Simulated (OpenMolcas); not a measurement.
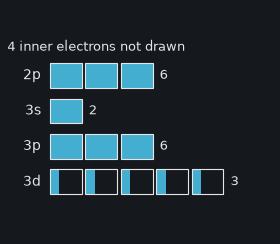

The outer shells of the leading configuration of the lowest level: a box for each of the 2l + 1 orbitals, shaded by the share of the shell that is filled, with the electron count at the right.

Multiconfigurational calculation: Mn⁴⁺ (part 1 of 2)

System: Mn⁴⁺, among 6 point charges of −2 e at 1.66 Å, tetragonal octahedron (D4h), axial distortion 0.8, whose field is part of the energies.
Method: state-averaged CASSCF, active space 3 electrons in the shell 3d, basis ANO-RCC-VTZP, DKH2 scalar Hamiltonian, spin-orbit coupling by RASSI with atomic mean-field integrals (OpenMolcas).

**Summary**

- outcome: converged
- energy of the lowest spin-free term: −1170.20690 hartree
- energy of the lowest spin-orbit level: −1170.20716 hartree
- largest spread among components of a term: 0.0 cm⁻¹
- hardware: 1 thread of Intel Xeon (Sapphire Rapids), 64 GiB of memory available, shared host
- wall time: 14 s

**Remarks**

Without dynamic correlation the splittings between terms come out too large, often by 20 to 50 %. Limits: point charges lack covalency, field too small at true ligand charges.

**Input file**
```
&GATEWAY
Coord
1

Mn 0.0 0.0 0.0
Basis=ANO-RCC-VTZP
Group=XYZ
NoMove
AngMom=0.0 0.0 0.0
AMFI
XField
3 Angstrom 0
1.660000 0.000000 0.000000 -2.000000
0.000000 1.660000 0.000000 -2.000000
0.000000 0.000000 1.328000 -2.000000
&SEWARD
&RASSCF
FileOrb=start.orb
Symmetry=1
Spin=4
nActEl=3 0 0
Inactive=3 6
Ras2=5 0
CIRoot=10 10 1
SDav=10
CIMx=300
Iter=120 100
PrWF=0.3
OrbListing=Nothing
MaxOrb=0
SupSym
1
15 4 5 6 7 8 12 13 14 15 16 17 18 19 20 21
0
>>> COPY $Project.JobIph JOB001
&RASSCF
FileOrb=start.orb
Symmetry=1
Spin=2
nActEl=3 0 0
Inactive=3 6
Ras2=5 0
CIRoot=40 40 1
SDav=40
CIMx=300
Iter=120 100
PrWF=0.3
OrbListing=Nothing
MaxOrb=0
SupSym
1
15 4 5 6 7 8 12 13 14 15 16 17 18 19 20 21
0
>>> COPY $Project.JobIph JOB002
&RASSI
NrOfJobIphs=2 10 40
1 2 3 4 5 6 7 8 9 10
1 2 3 4 5 6 7 8 9 10 11 12 13 14 15 16 17 18 19 20 21 22 23 24 25 26 27
28 29 30 31 32 33 34 35 36 37 38 39 40
IphNames
JOB001
JOB002
EJob
SpinOrbit
DIPRint=1.0
SOCoupling=1000.0
Subsets=2
Property=9
'ANGMOM' 1 'ANGMOM' 2 'ANGMOM' 3 'MLTPL  1' 1 'MLTPL  1' 2 'MLTPL  1' 3
'AMFI' 1 'AMFI' 2 'AMFI' 3
SOProperty=3
'ANGMOM' 1 'ANGMOM' 2 'ANGMOM' 3
```

The file start.orb holds starting orbitals from an earlier step. A driver script formed the levels outside the program, from RASSI's spin-orbit matrix and the active-space energies, averaged over the components of each term or state.

Command:
```bash
OMP_NUM_THREADS=1 MOLCAS_MEM=1689 MOLCAS_PROJECT=a pymolcas a.inp > a.log  # once for each step of the input, in one work folder
```

**The program's output (extracts)**
```
--- SEWARD ---
Basis set label: MN.ANO-RCC...6S5P3D2F1G.

      Electronic valence basis set:
      ------------------
      Associated Effective Charge  25.000000 au
      Associated Actual Charge     25.000000 au
      Nuclear Model: Point charge

      Shell  nPrim  nBasis  Cartesian Spherical Contaminant
         s      21       6        X
         p      15       5        X
         d      10       3                 X
         f       6       2                 X
         g       4       1                 X
                  Relativistic Douglas-Kroll-Hess integrals:
                    - DKH order of Hamiltonian: 2
                    - DKH order of Properties : 0
                  Atomic mean-field integrals
--- RASSCF ---
Wave function specifications:
      -----------------------------

      Number of closed shell electrons          18
      Number of electrons in active shells       3
      Max number of holes in RAS1 space          0
      Max nr of electrons in RAS3 space          0
      Number of inactive orbitals                9
      Number of active orbitals                  5
      Number of secondary orbitals              45
      Spin quantum number                      1.5
      State symmetry                             1
Orbital specifications:
      -----------------------

      Symmetry species                           1   2
                                                ag  au
      Frozen orbitals                            0   0
      Inactive orbitals                          3   6
      Active orbitals                            5   0
      RAS1 orbitals                              0   0
      RAS2 orbitals                              5   0
      RAS3 orbitals                              0   0
      Secondary orbitals                        22  23
      Deleted orbitals                           0   0
      Number of basis functions                 30  29
      Number of CSFs                            10
      Number of root(s) required                10
      Iter CI   SX   CI       RASSCF       Energy    max ROT     max BLB   max BLB  Level Ln srch  Step   QN
          iter iter root      energy       change     param      element    value   shift minimum  type update
 Nr of preliminary CI iterations:   1
      Total energies have been shifted. Add                -1000.00 au
        1   1   12    0  -169.74455660    0.00E+00  -2.64E-01*   6  12 2 -6.62E-01*  0.00   0.00    SX    NO
        2   1   19    0  -170.09962961   -3.55E-01* -6.76E-02    4  10 2  2.31E-01*  0.00   0.00    SX    NO
        3   1   17    0  -170.11967557   -2.00E-02* -9.35E-02    6  12 2 -7.85E-02*  0.00   0.00    SX    NO
        4   1   17    0  -170.12142814   -1.75E-03*  1.63E-01*   4  10 2  4.25E-02*  0.00   0.00    SX    NO
        5   1   16    0  -170.10443404    1.70E-02*  9.61E-02    4  12 1  5.00E-02*  0.00   0.32    SX   YES
        6   1   15    0  -170.12585384   -2.14E-02* -2.93E-02    4  12 1  7.63E-03*  0.00   1.12    QN   YES
        7   1   15    0  -170.12595771   -1.04E-04*  3.56E-02    4  17 1 -4.98E-03*  0.00   0.55    SX   YES
        8   1   15    0  -170.12554758    4.10E-04* -3.88E-02    4  12 1  8.65E-03*  0.00   0.37    SX   YES
        9   1   15    0  -170.12576048   -2.13E-04* -4.18E-02    4  12 1 -6.23E-03*  0.00   0.55    SX   YES
       10   1   15    0  -170.12501939    7.41E-04*  4.25E-02    4  12 1  1.01E-02*  0.00   0.37    SX   YES
        ...
       42   1   12    0  -170.12615700   -6.73E-04* -2.24E-03    5  13 1  1.03E-03*  0.00   0.91    QN   YES
       43   1   10    0  -170.12616371   -6.71E-06* -2.90E-04    7  15 1  1.43E-04*  0.00   1.11    QN   YES
       44   1   10    0  -170.12616379   -7.76E-08*  6.09E-05    4  10 2  5.86E-05   0.00   0.90    QN   YES
       45   1    8    0  -170.12616379   -2.49E-09  -2.88E-05    6  19 1 -1.56E-05   0.00   0.69    QN   YES
      Convergence after 45 iterations
       46   1    8    0  -170.12616379   -7.57E-10  -2.88E-05    6  12 2 -5.14E-06   0.00   0.69    QN   YES
      Natural orbitals and occupation numbers for root  1
      sym 1:   1.000000   1.000000  -0.000000   1.000000  -0.000000
      Natural orbitals and occupation numbers for root  2
      sym 1:   1.000000   0.128087   0.128087   0.871913   0.871913
      Natural orbitals and occupation numbers for root  3
      sym 1:   0.128087   0.871913   1.000000   0.128087   0.871913
::    RASSCF root number  1 Total energy:  -1170.20689560
::    RASSCF root number  2 Total energy:  -1170.18443170
::    RASSCF root number  3 Total energy:  -1170.18443170
::    RASSCF root number  4 Total energy:  -1170.17667755
::    RASSCF root number  5 Total energy:  -1170.13883520
::    RASSCF root number  6 Total energy:  -1170.12098927
::    RASSCF root number  7 Total energy:  -1170.12098927
::    RASSCF root number  8 Total energy:  -1170.05992326
::    RASSCF root number  9 Total energy:  -1170.05992326
::    RASSCF root number 10 Total energy:  -1170.00854112
--- RASSCF ---
Wave function specifications:
      -----------------------------

      Number of closed shell electrons          18
      Number of electrons in active shells       3
      Max number of holes in RAS1 space          0
      Max nr of electrons in RAS3 space          0
      Number of inactive orbitals                9
      Number of active orbitals                  5
      Number of secondary orbitals              45
      Spin quantum number                      0.5
      State symmetry                             1
Orbital specifications:
      -----------------------

      Symmetry species                           1   2
                                                ag  au
      Frozen orbitals                            0   0
      Inactive orbitals                          3   6
      Active orbitals                            5   0
      RAS1 orbitals                              0   0
      RAS2 orbitals                              5   0
      RAS3 orbitals                              0   0
      Secondary orbitals                        22  23
      Deleted orbitals                           0   0
      Number of basis functions                 30  29
      Number of CSFs                            40
      Number of root(s) required                40
      Iter CI   SX   CI       RASSCF       Energy    max ROT     max BLB   max BLB  Level Ln srch  Step   QN
          iter iter root      energy       change     param      element    value   shift minimum  type update
 Nr of preliminary CI iterations:   1
      Total energies have been shifted. Add                -1000.00 au
        1   1   12    0  -169.99404649    0.00E+00   2.97E-02    8  16 1 -1.08E-02*  0.00   0.00    SX    NO
        2   1   15    0  -169.99386974    1.77E-04*  4.48E-02    6  12 2 -1.64E-02*  0.00   0.00    SX    NO
        3   1   17    0  -169.99226578    1.60E-03*  7.86E-02    6  12 2  1.18E-02*  0.00   0.00    SX    NO
        4   1   16    0  -169.98501134    7.25E-03*  1.13E-01*   6  12 2 -2.18E-02*  0.00   0.00    SX    NO
        5   1   19    0  -169.98015675    4.85E-03*  6.43E-02    6  12 2  2.36E-02*  0.00   0.44    SX   YES
        6   1   15    0  -169.99492385   -1.48E-02* -5.96E-03    6  12 2  7.07E-03*  0.00   0.96    QN   YES
        7   1   14    0  -169.99496893   -4.51E-05* -3.07E-03    4  17 1 -1.17E-03*  0.00   0.74    QN   YES
        8   1   14    0  -169.99497576   -6.83E-06*  1.47E-03    6  12 2 -1.29E-03*  0.00   0.60    QN   YES
        9   1   13    0  -169.99498247   -6.70E-06* -1.87E-04    6  12 2  5.92E-04*  0.00   0.89    QN   YES
       10   1   11    0  -169.99498273   -2.67E-07* -5.85E-05    6  12 2 -1.10E-04*  0.00   0.82    QN   YES
       11   1    8    0  -169.99498275   -1.81E-08*  1.28E-05    6  14 1  4.72E-06   0.00   0.95    QN   YES
       12   1    7    0  -169.99498275   -1.78E-10   3.85E-06    6  12 2  2.99E-06   0.00   0.73    QN   YES
      Convergence after 12 iterations
       13   1    7    0  -169.99498275   -3.16E-11   3.85E-06    4  12 1  1.21E-07   0.00   0.73    QN   YES
      Natural orbitals and occupation numbers for root  1
      sym 1:   1.813102   0.141608   0.022401   0.954185   0.068703
      Natural orbitals and occupation numbers for root  2
      sym 1:   0.141608   0.954185   0.022401   1.813102   0.068703
      Natural orbitals and occupation numbers for root  3
      sym 1:   1.166218   0.806578   0.026520   0.806578   0.194107
::    RASSCF root number  1 Total energy:  -1170.11837145
::    RASSCF root number  2 Total energy:  -1170.11837145
::    RASSCF root number  3 Total energy:  -1170.11076746
::    RASSCF root number  4 Total energy:  -1170.10126287
::    RASSCF root number  5 Total energy:  -1170.09898849
::    RASSCF root number  6 Total energy:  -1170.09230439
::    RASSCF root number  7 Total energy:  -1170.09230439
::    RASSCF root number  8 Total energy:  -1170.07910464
::    RASSCF root number  9 Total energy:  -1170.07825646
::    RASSCF root number 10 Total energy:  -1170.07825646
::    RASSCF root number 11 Total energy:  -1170.07433151
::    RASSCF root number 12 Total energy:  -1170.06288737
::    RASSCF root number 13 Total energy:  -1170.06151883
::    RASSCF root number 14 Total energy:  -1170.06151883
::    RASSCF root number 15 Total energy:  -1170.05868211
::    RASSCF root number 16 Total energy:  -1170.05549976
::    RASSCF root number 17 Total energy:  -1170.05193541
::    RASSCF root number 18 Total energy:  -1170.03200979
::    RASSCF root number 19 Total energy:  -1170.02016748
::    RASSCF root number 20 Total energy:  -1170.02016748
::    RASSCF root number 21 Total energy:  -1170.00327495
::    RASSCF root number 22 Total energy:  -1170.00327495
::    RASSCF root number 23 Total energy:  -1170.00156750
::    RASSCF root number 24 Total energy:  -1169.99646412
::    RASSCF root number 25 Total energy:  -1169.98012121
::    RASSCF root number 26 Total energy:  -1169.98012121
::    RASSCF root number 27 Total energy:  -1169.97728099
::    RASSCF root number 28 Total energy:  -1169.97659432
::    RASSCF root number 29 Total energy:  -1169.94739140
::    RASSCF root number 30 Total energy:  -1169.94739140
```

(Continued in part 2.)
